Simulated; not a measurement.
# Hg (I4_1/amd): band structure from a Python script

All numbers are computed with the Python package of the program. Level of theory: DFT PBEsol, plane waves, PAW.

## 1. Starting point

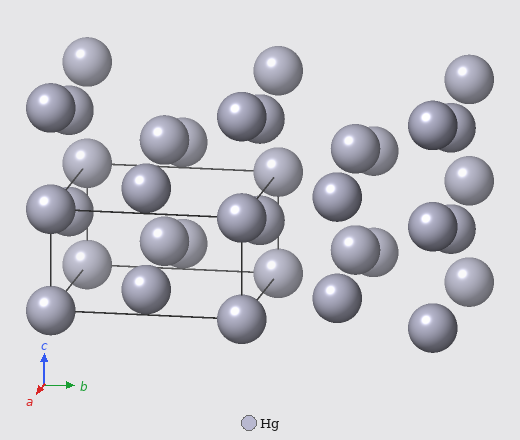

The structure that the script starts from, seen slightly off an axis (mercury light grey). 1×2×2 cells are drawn. The cell is the conventional one. Atoms on cell faces are repeated.

The script holds or builds the structure itself.

## 2. Script

Contents of run_bands.py:

```python
# -*- coding: utf-8 -*-
"""Bands of Hg along a path through the zone."""

from collections import Counter
from pathlib import Path
import json
import warnings

import dft as az
import numpy as np

params = {
    "functional": "PBEsol",
    "filling": "cold",
    "cutoff": 450,
    "extra_bands": 8,
}

warnings.simplefilter("ignore", az.DeckWarning)

lattice = az.Lattice.of(
    (-2.92975, 2.92975, 1.57255),
    (2.92975, -2.92975, 1.57255),
    (2.92975, 2.92975, -1.57255),
)
sites = [
    ("Hg", (0.75, 0.25, 0.5)),
    ("Hg", (0.0, 0.0, 0.0)),
]
xtal = az.Crystal(lattice=lattice)
for symbol, position in sites:
    xtal = xtal.atom(symbol, position)

# vertices of the path, as fractions of the reciprocal vectors
path = [
    ("G", (0.0, 0.0, 0.0)),
    ("X", (0.0, 0.0, 0.5)),
    ("M", (-0.5, 0.5, 0.5)),
    ("G", (0.0, 0.0, 0.0)),
    ("Z", (0.32203, 0.32203, -0.32203)),
]
setup = (
    xtal.calculation()
    .functional(params["functional"])
    .kpoints(12)
    .occupations(params["filling"], width=150 * az.meV)
    .basis(params["cutoff"])
    .pseudopotentials("paw")
    .band_structure([point for _, point in path], intervals=8)
    .scf(extra_bands=params["extra_bands"])
    .density()
    .potential()
    .electron_localization_function()
    .output_files(volumetric_format="npy")
    .stress()
)
result = setup.run(events_out="events.ndjson")
report = result.report
with open("events.ndjson") as stream:
    kinds = Counter(json.loads(line)["event"] for line in stream)
print("events:", {kind: kinds[kind] for kind in ("scf_iter", "scf_done", "notice", "finished")})

print(f"free energy      {report['free_energy_ev']:.5f} eV")
print(f"per atom         {report['free_energy_ev'] / len(result.lattice.sites):.5f} eV")
print(f"SCF iterations   {report['n_iterations']}  (converged: {report['converged']})")

folder = Path(result.write_results("fields"))
print("densities in e/A^3, potentials in eV, ELF without unit")
for name in sorted(p.name for p in folder.glob("*.npy")):
    field = np.load(folder / name)
    print(f"{name:16s} {str(field.shape):16s} min {field.min():10.4f}  mean {field.mean():10.4f}  max {field.max():10.4f}")

# the stress is positive in compression
print("pressure by term (GPa)")
for term, tensor in report["stress_terms_gpa"].items():
    if np.any(tensor):
        print(f"  {term:28s} {np.trace(np.array(tensor)) / 3:12.3f}")
print(f"  {'total':28s} {np.trace(np.array(report['stress_gpa'])) / 3:12.3f}")

bands = result.band_structure()
fermi = bands.fermi_energy_ev
print(f"zero of the bands: {fermi:.3f} eV, the Fermi level found on the SCF mesh")
for spin, channel in enumerate(bands.channels):
    levels = channel.eigenvalues_ev - fermi
    crossing = [b for b in range(levels.shape[1]) if levels[:, b].min() < 0 < levels[:, b].max()]
    print(f"channel {spin}: bands that cross the Fermi level on this path:", [b + 1 for b in crossing] or "none")
    shown = crossing or sorted(np.argsort(np.abs(levels).min(axis=0))[:2])
    for k, row in zip(bands.kpoints_frac, levels[:, shown]):
        print(f"{k[0]:7.3f} {k[1]:7.3f} {k[2]:7.3f}  ", " ".join(f"{e:8.3f}" for e in row))
```

## 3. The input behind the calls

The engine receives this input:

```yaml
crystal:
  lattice:
    - [-2.92975, 2.92975, 1.57255]
    - [2.92975, -2.92975, 1.57255]
    - [2.92975, 2.92975, -1.57255]
  atoms:
    - { symbol: Hg, position: [0.75, 0.25, 0.5] }
    - { symbol: Hg, position: [0.0, 0.0, 0.0] }
basis:
  ecutwfc: 450.0
kpoints:
  mp_grid:
    grid: [12, 12, 12]
  band_path:
    path:
      - [0.0, 0.0, 0.0]
      - [0.0, 0.0, 0.5]
      - [-0.5, 0.5, 0.5]
      - [0.0, 0.0, 0.0]
      - [0.32203, 0.32203, -0.32203]
    npoints: 8
hamiltonian:
  xc: pbesol
  pseudopotentials:
    kind: paw
scf:
  n_extra_bands: 8
  occupations:
    method: cold
    width: 0.15
output:
  write_density: true
  write_potential: true
  volumetric_format: npy
  elf: true
  stress: true
```

## 4. Launch

Launch:

```sh
$ python run_bands.py
```

What time and memory should one allow on 1 thread of Arm Neoverse V2, shared host?

About 14 s, with a peak of 0.51 GiB.
